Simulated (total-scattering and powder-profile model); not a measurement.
# Pair distribution function of KBr

KBr in the cubic space group Fm3̄m; a = 6.600 Å. Total scattering of X-rays by this structure would give the G(r) below, computed and cut at Q = 25 Å⁻¹.

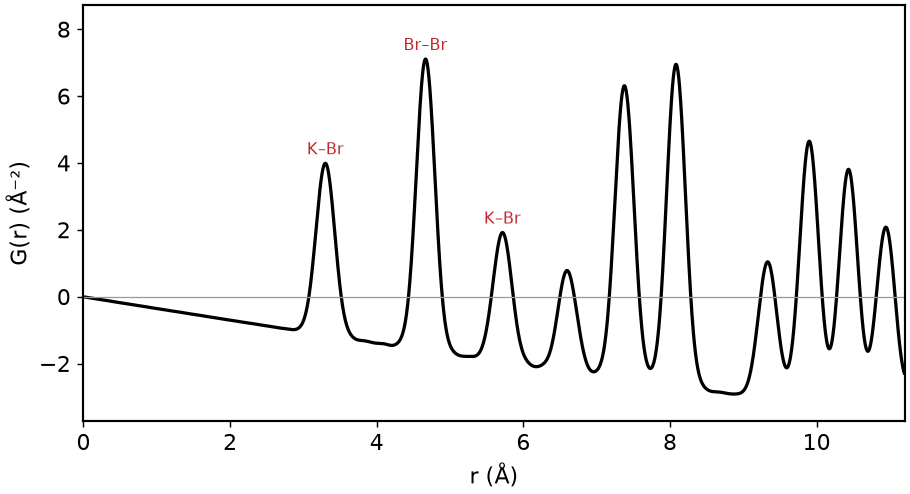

The first peak, at 3.30 Å, comes from K–Br pairs: in the structure K has six Br neighbours at 3.30 Å. Next come Br–Br pairs at 4.67 Å and K–K pairs at 4.67 Å. Below the first distance there are no pairs, so G(r) falls along −4πρ₀r, here with ρ₀ = 0.028 atoms/Å³. With X-rays a pair counts by the product of its electrons: Br–Br weighs 3.4 times as much as K–K.
